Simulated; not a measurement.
# Run report: GeF4, single-point calculation

The run: single-point calculation of GeF4 (I-43m, 5 atoms in the cell). Method and program: DFT PBEsol, scalar-relativistic, plane waves, PAW, no spin polarisation.

The structure derives from an entry of the Crystallography Open Database. It belongs to a series of runs on one base structure; here: bands on a fine mesh, Fermi surface. Figures and captions count atoms from 1; the log counts them from 0 in places.

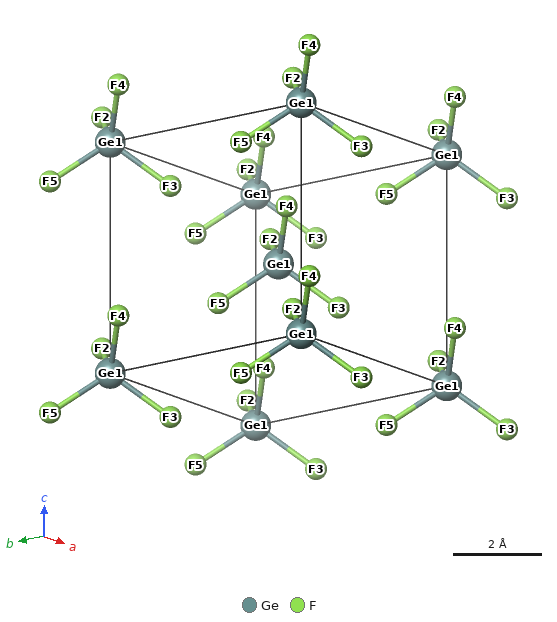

Fig. 1: The structure (ball-and-stick view of the cell 2 times as large as that of the calculation, set on its symmetry axes, seen at an oblique angle; atoms are numbered from 1 in the order of the input).

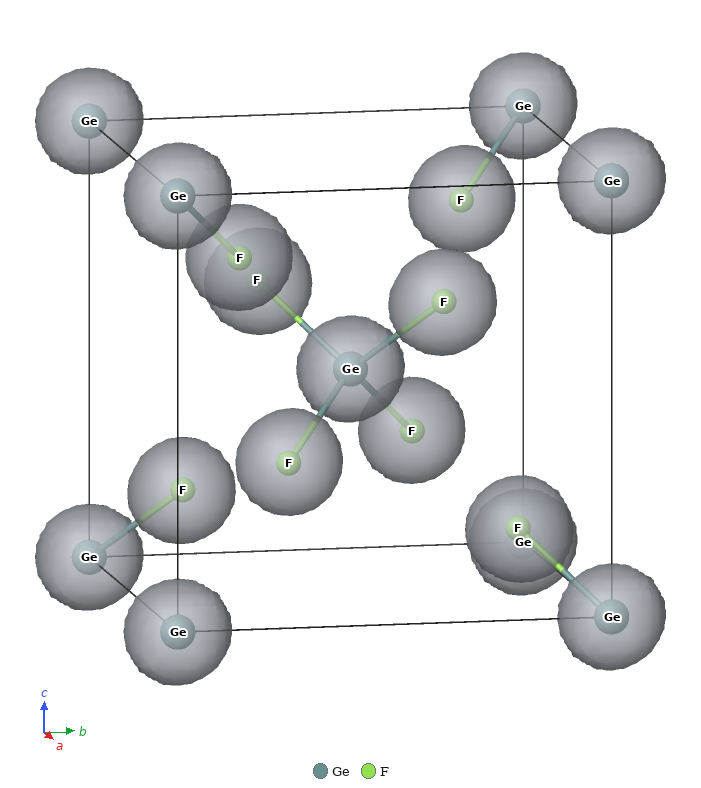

Fig. 2: Isosurface of the valence pseudo-density at 1.5 e/Å³ (grey), seen slightly off an axis. Sticks mark near contacts. The outline is the cell set on symmetry axes. At this value the density breaks into separate islands; it holds about 70 % of the electrons treated as valence (semicore included). It is pinched off along the Ge–F (1.70 Å) contacts. On the grid the lowest density along these lines, outside the cores, is 1.1 e/Å³ (Ge–F, 1.70 Å). Core electrons are frozen (PAW), so the fields are smoothed inside the atomic spheres.

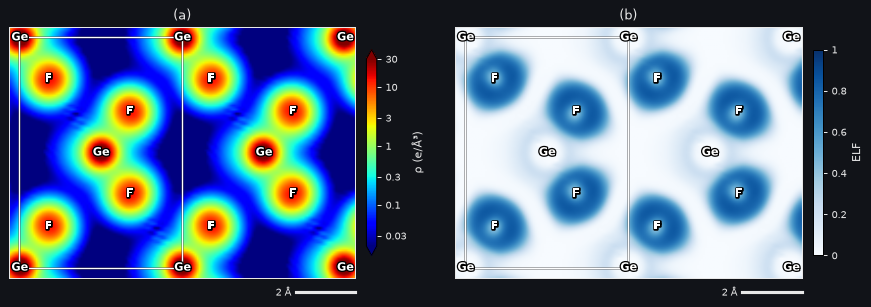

Fig. 3: (a) valence electron density; (b) electron localisation function on the (011̄) plane of the conventional cell. Atoms in the plane: Ge and F. Ge–F (1.70 Å): the density is about 1.1 e/Å³ at the midpoint; the ELF is about 0.45 at the midpoint. Away from the nuclei the density in this plane falls to 0.003 e/Å³ at its lowest.

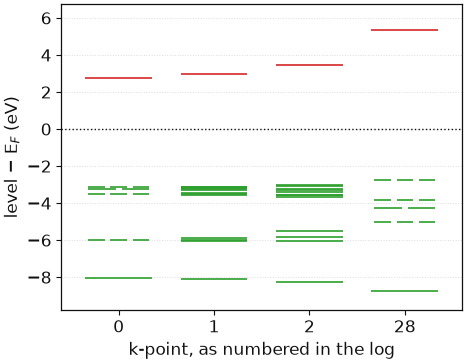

Fig. 4: Kohn–Sham levels near the Fermi level (dotted) at the few k-points that the log prints; levels within 0.02 eV of each other stand side by side. Among these points the highest filled and lowest empty levels are 5.53 eV apart, which is the gap on the mesh.

These pictures come from the run below.

**Input**
```yaml
crystal:
  lattice:
    - [-2.7424996725, 2.7424996725, 2.7424996725]
    - [2.7424996725, -2.7424996725, 2.7424996725]
    - [2.7424996725, 2.7424996725, -2.7424996725]
  atoms:
    - { symbol: Ge, position: [0.0, 0.0, 0.0] }
    - { symbol: F, position: [0.3579498996, 0.3579498996, 0.3579498996] }
    - { symbol: F, position: [0.6420501004, 0.0, 0.0] }
    - { symbol: F, position: [0.0, 0.0, 0.6420501004] }
    - { symbol: F, position: [0.0, 0.6420501004, 0.0] }
basis:
  ecutwfc: 420
  ecutrho_ratio: 4
kpoints:
  mp_grid: { grid: [8, 8, 8] }
hamiltonian:
  xc: pbesol
scf:
  occupations: { method: gaussian, width: 0.05 }
output:
  forces: true
  stress: true
  eigenvalues: true
  eigenstates:
    nscf_kmesh: { grid: [12, 12, 12] }
    de_dk: true
    e_range: [-2.5, 8.028343025717]
  write_density: true
  write_potential: true
  elf: true
  volumetric_format: npy
```

Command:
```bash
dft run input.yaml --threads 8 --pin off --max-ram 15360MiB --backend cpu --events-out ev --progress --plain --runs-dir out
```

**Output**
```
Engine: dft, aarch64-unknown-linux-gnu
Pseudopotentials: kind: paw
Pseudopotential: Ge, paw, valence charge 14, recommended cutoff 420 eV (normal), Ge.paw
Pseudopotential: F, paw, valence charge 7, recommended cutoff 420 eV (normal), F.paw
Functional definition: PBEsol
  exchange = pbesol_x
  correlation = pbesol_c
Crystal: 5 atoms, lattice volume = 82.509 Å³
Basis set: ecut = 420 eV, 1601 PW (Γ), exchange–correlation on 64×64×64 points (8 copies of the dense FFT grid, shifted against one another)
Bands: 26, of which v1, the nominal top of the filled ones, is band 21 counted from 1 (20 counted from 0)
Symmetry: 24 space group operations
Space group: I-43m (ITA 217), of the structure as read, at distance tolerance 4.4e-5 Å
k-points: 29 of 512 (time reversal used)
Non-local potential: Ge, projectors of the file, l = 0: 2, l = 1: 2, l = 2: 3, l = 3: 1
Non-local potential: F, projectors of the file, l = 0: 2, l = 1: 2, l = 2: 1
PAW form: soft (Blöchl's): semilocal exchange-correlation on the pseudo side does not see the compensation charge
PAW frozen core: Ge, regenerated for the run's functional, and the local potential with it (the file was generated under x = pbe(κ = 0.804, μ = 0.2195149727645171), c = pbe(β = 0.06672455060314922))
PAW frozen core: F, regenerated for the run's functional, and the local potential with it (the file was generated under x = pbe(κ = 0.804, μ = 0.2195149727645171), c = pbe(β = 0.06672455060314922))
PAW one-centre angular grid: Ge, 590 points (default); XC on 64 Gauss nodes
PAW one-centre angular grid: F, 110 points (default); XC on 64 Gauss nodes
Initial density: superposition of atomic densities (neutral atoms: chi_scale 0, normalization atom), corrected by the library's trained network
Initial wavefunctions: pseudopotential atomic-orbital guess
Functional: x = pbesol(κ = 0.804, μ = 0.12345679012345678), c = pbesol(β = 0.046)
SCF iter   1: F=—  HF=-7455.832411 eV  |F-HF|=—  |Δ(HF+E_count)|=         —  Δρ=1.18e-2  dr2=7.04e-2  ethr=1.77e-3  ⟨swp⟩=6.1  Hψ=3476  notcnv=0
preconditioner: auto → Resta (q_TF=auto, 2.438 Å⁻¹)  ε∞=2.6  [insulator: Δε(μ)=5.398 eV  Ē_g=20.835 eV  σ=0.050 eV  W_gap=1.00  n_scr=18 (ndim 8)  ℏωp=26.5 eV  f_vac=0.308  D(μ)=0.00/eV (n_scr^D=0)  ε∞_Penn≈2.6]
SCF iter   2: F=—  HF=-7455.813066 eV  |F-HF|=—  |Δ(HF+E_count)|=   1.93e-2  Δρ=1.94e-3  dr2=1.29e-3  ethr=1.68e-4  ⟨swp⟩=2.0  Hψ=1411  notcnv=0  defer=29
SCF iter   3: F=—  HF=-7455.812773 eV  |F-HF|=—  |Δ(HF+E_count)|=   2.93e-4  Δρ=5.15e-4  dr2=1.92e-4  ethr=3.06e-6  ⟨swp⟩=2.0  Hψ=1334  notcnv=0  defer=29
SCF iter   4: F=—  HF=-7455.812807 eV  |F-HF|=—  |Δ(HF+E_count)|=   3.38e-5  Δρ=1.47e-4  dr2=1.41e-5  ethr=4.57e-7  ⟨swp⟩=2.9  Hψ=1257  notcnv=0  defer=29
SCF iter   5: F=—  HF=-7455.812807 eV  |F-HF|=—  |Δ(HF+E_count)|=   5.99e-7  Δρ=4.02e-5  dr2=1.48e-6  ethr=3.35e-8  ⟨swp⟩=2.2  Hψ=1176  notcnv=0  defer=29
SCF iter   6: F=—  HF=-7455.812800 eV  |F-HF|=—  |Δ(HF+E_count)|=   6.96e-6  Δρ=1.14e-5  dr2=6.38e-8  ethr=3.52e-9  ⟨swp⟩=2.1  Hψ=1026  notcnv=0  defer=29
SCF iter   7: F=—  HF=-7455.812800 eV  |F-HF|=—  |Δ(HF+E_count)|=   7.73e-8  Δρ=3.21e-6  dr2=4.00e-9  ethr=1.52e-10  ⟨swp⟩=2.0  Hψ=1319  notcnv=0  defer=29
SCF iter   8: F=—  HF=-7455.812800 eV  |F-HF|=—  |Δ(HF+E_count)|=   1.35e-8  Δρ=3.66e-7  dr2=8.80e-11  ethr=9.52e-12  ⟨swp⟩=2.0  Hψ=1061  notcnv=0  defer=29
SCF iter   9: F=-7455.812800 eV  HF=-7455.812800 eV  |F-HF|=1.64e-11  |Δ(HF+E_count)|=  4.71e-10  Δρ=8.85e-8  dr2=3.54e-12  ethr=1.00e-12  ⟨swp⟩=10.3  Hψ=3713  notcnv=0
SCF 1 converged in 9 iterations: F = -7455.812800 eV  dr2 = 3.54e-12
  greatest PAW one-centre occupation: 0.999 electrons in one spin orbital (limit 2), on the Ge atom at site 0 (counted from 0), in its partial waves of l = 2
NSCF: frozen V_eff on 72 k-points
SCF converged after 9 iterations
Free energy (F): -7455.812800 eV
Harris-Foulkes:  -7455.812800 eV  (|F-HF|=1.64e-11)
Internal energy: -7455.812800 eV  (E = F + TS)
E sigma→0 (E₀):  -7455.812800 eV
Fermi energy:    0.522294 eV
--- Per-component energies (eV) ---
  E_band       = -511.688099
  E_kinetic    = 931.456971
  E_local      = -6078.322805  (includes V_loc(G=0)·N_el)
  E_nonlocal   = 722.901661
  E_hartree    = 2482.304983
  E_xc         = -384.987851
  E_vxc        = -464.579978  (∫ρ·V_xc dr)
  E_paw        = -2760.576452  (= ΣΔE_a)
  E_vpaw       = -587.762395  (= ΣTr[D̂ρ^β])
  E_aug_tail   = 0.008490  (compensation charges beyond the density's cutoff)
  E_ewald      = -2369.685504
  E_core_change = 1.087707  (= ΣΔE_core)
  E_smearing   = -0.000000  (= −TS)
  E_closure    = -0.000000  (closes the sum)
  Σ components = -7455.812800   (vs F -7455.812800, Δ=0.00e0)
--- Forces (eV/Å), atoms counted from 1 ---
  atom   1  Ge    -0.00000000     0.00000000     0.00000000
  atom   2  F     -0.00009791    -0.00009791    -0.00009791
  atom   3  F     -0.00009791     0.00009791     0.00009791
  atom   4  F      0.00009791     0.00009791    -0.00009791
  atom   5  F      0.00009791    -0.00009791     0.00009791
  max |Σ_I F_I| component: 9.73e-18 eV/Å
--- Stress (GPa, compression-positive) ---
        0.390512       0.000000       0.000000
        0.000000       0.390512      -0.000000
        0.000000      -0.000000       0.390512
  P = ⅓ Tr σ = 0.3905 GPa (3.905 kbar)
--- Band table (eV; the first three rows and the last of 29) ---
  k-point 0: bands = ["-24.7707", "-24.7707", "-24.7707", "-23.9866", "-23.9866", "-23.1976", "-21.3867", "-21.3867", "-21.3867", "-7.5002", "-5.4942", "-5.4942", "-5.4942", "-2.9691", "-2.9691", "-2.9691", "-2.7015", "-2.7015", "-2.6273", "-2.6273", "-2.6273", "3.2862", "9.6080", "10.5503", "10.5503", "10.5503"]
  k-point 1: bands = ["-24.7708", "-24.7705", "-24.7703", "-23.9866", "-23.9866", "-23.1747", "-21.4075", "-21.3978", "-21.3870", "-7.5786", "-5.5004", "-5.4433", "-5.3399", "-3.0447", "-2.9921", "-2.9306", "-2.7640", "-2.7397", "-2.6555", "-2.6073", "-2.5852", "3.4773", "9.4986", "10.3715", "10.4918", "10.4947"]
  k-point 2: bands = ["-24.7712", "-24.7700", "-24.7691", "-23.9868", "-23.9867", "-23.1167", "-21.4607", "-21.4241", "-21.3875", "-7.7341", "-5.5149", "-5.3063", "-4.9899", "-3.1661", "-3.0603", "-3.0401", "-2.8525", "-2.7716", "-2.7131", "-2.5388", "-2.4981", "3.9616", "9.0415", "9.9453", "10.3595", "10.6004"]
  k-point 28: bands = ["-24.7668", "-24.7668", "-24.7668", "-23.9874", "-23.9874", "-22.8671", "-21.5373", "-21.5373", "-21.5373", "-8.2471", "-4.5093", "-4.5093", "-4.5093", "-3.7505", "-3.7505", "-3.3302", "-3.3302", "-3.3302", "-2.2421", "-2.2421", "-2.2421", "5.8995", "8.3537", "8.3537", "8.3537", "11.4763"]
--- Fermi surface from the table of eigenstates not read: on its mesh, or on one of the eight of every second point, the electrons fill whole bands (an insulator's do; a metal wants a denser output.eigenstates.nscf_kmesh) ---
```

**Summary**

```json
{"quantity": "outcome", "value": "converged"}
{"quantity": "space group (tolerance 0.01 Å)", "value": "I-43m (217)"}
{"quantity": "electrons treated", "value": "42"}
{"quantity": "free energy", "value": "−7455.8128 eV"}
{"quantity": "Fermi energy", "value": "0.522 eV"}
{"quantity": "gap on the k-point mesh", "value": "5.53 eV"}
{"quantity": "pressure", "value": "0.39 GPa"}
{"quantity": "largest force (length of the vector)", "value": "under 0.001 eV/Å"}
{"quantity": "hardware", "value": "8 threads of Arm Neoverse V1, 24 GiB of memory available, shared host"}
{"quantity": "wall time", "value": "3.3 s (CPU time 23 s)"}
{"quantity": "peak memory", "value": "0.45 GiB"}
```
